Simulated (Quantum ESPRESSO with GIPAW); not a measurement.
# 25Mg shielding of MgO under strain

GIPAW runs (PBEsol, plane-wave PAW from pslibrary 1.0.0 recipes, cutoffs 65 and 390 Ry, one 7×7×6 mesh for all shielding runs; Quantum ESPRESSO with GIPAW, a patched development version; no spin-orbit coupling, no macroscopic shape term) on MgO, space group P6_3/mmc before straining. The cell below is strained equally along all axes, and the atoms keep their fractional coordinates.

```xyz
4
Lattice="3.4864 0.0000 0.0000 -1.7432 3.0193 0.0000 0.0000 0.0000 4.1780" Properties=species:S:1:pos:R:3 pbc="T T T"
Mg    0.0000    2.0129    1.0445
Mg    1.7432    1.0064    3.1335
O     0.0000    2.0129    3.1335
O     1.7432    1.0064    1.0445
```

The cell is a computed entry of the Materials Project; it need not be the form that is stable at ambient conditions.

The bonds are those of Mg (atom 1; MgO5). One row is withheld.

```tsv
strain (%)	mean bond (Å)	σ_iso Mg (ppm)	σ_iso O (ppm)	span Mg (ppm)
-2	2.0025	502.47	182.75	39.3
-1.5	2.0127	504.47	183.21	38.3
-1	2.0229	506.42	183.63	37.3
0	2.0433	510.23	184.34	35.3
+0.5	2.0535	512.07	184.63	34.3
+1	2.0638	?	?	?
+2	2.0842	517.40	185.22	31.6
```

**Task.** Fit σ_iso of Mg against strain, judge whether a straight line is enough, and predict the withheld row at +1 %.

1. With n = 6: Σx = -2.000, Σy = 3053.06, Σx² = 11.5000, Σxy = -977.230.

2. Slope b = (nΣxy − ΣxΣy)/(nΣx² − (Σx)²) = 3.73 ppm per %, intercept a = (Σy − bΣx)/n = 510.09 ppm.

3. Residuals (run less line), in the order of the table: -0.15, -0.02, +0.07, +0.14, +0.11, -0.16 ppm. They bend in one sense; the largest is 1.1 % of the range of σ, so a line serves for most purposes and a parabola takes up the rest: σ = 510.23 + 3.732 x − 0.073 x², with residuals of 0.01 ppm or less.

4. At +1 % (inside the fitted range) the line gives 513.82 ppm and the parabola 513.89 ppm.

5. The run gives:

```tsv
strain (%)	mean bond (Å)	σ_iso Mg (ppm)	σ_iso O (ppm)	span Mg (ppm)
+1	2.0638	513.88	184.87	33.4
```

Prediction less run: the line misses by -0.06 ppm, the parabola by +0.01 ppm. By the parabola, a strain of +1 % changes σ of Mg by +3.66 ppm and one of −1 % by -3.80 ppm; the mean slope is +3.73 ppm per %, or 1.8 ppm for 0.01 Å of mean bond length. The shift moves the opposite way, scaled by the slope of a reference line. Over the table σ of O goes from 182.75 to 185.22 ppm. Zero strain is the database's lattice, not this functional's rest cell, and neither cutoff nor mesh was tested for the slopes. The omitted shape term, common to all sites, changes with strain too. This build of gipaw.x prints that it is not audited and that its numbers are no references by themselves. 25Mg is quadrupolar, so a real line also moves with the field gradient, which is not computed here.

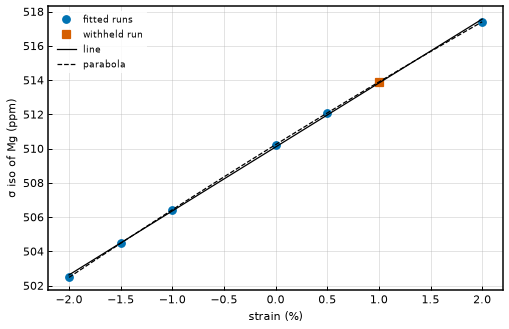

σ_iso of Mg against strain.

Wall times in the study that this comes from, which may hold more runs than are used here (PBEsol, MgO, 4 atoms, k-mesh 7×7×6, cutoff 65 Ry), all on 4 MPI ranks of Arm Neoverse V2, shared host:

| program | run | runs | wall time |
| --- | --- | --- | --- |
| Quantum ESPRESSO's pw.x | SCF | 7 | 18 to 22 s each |
| Quantum ESPRESSO's gipaw.x | NMR shieldings | 7 | 2.6 to 3.2 min each |

Each time is that of one step. Some steps read the files of earlier runs, which need not all be listed here.

[Banner, clock, file and message-heading lines were taken out of the pw.x and gipaw.x logs.]

[Logs are printed without paths, hosts, clocks, repeated set-up lines and the standing remarks that a program may print on its own settings, such as how far it seeks lower states.]

[Hosts, paths, dates, database ids (printed as entryN), source tags and the programs' standing remarks are cut or masked in the printed files.]

[This study's Quantum ESPRESSO runs used a patched development version (8.0dev).]
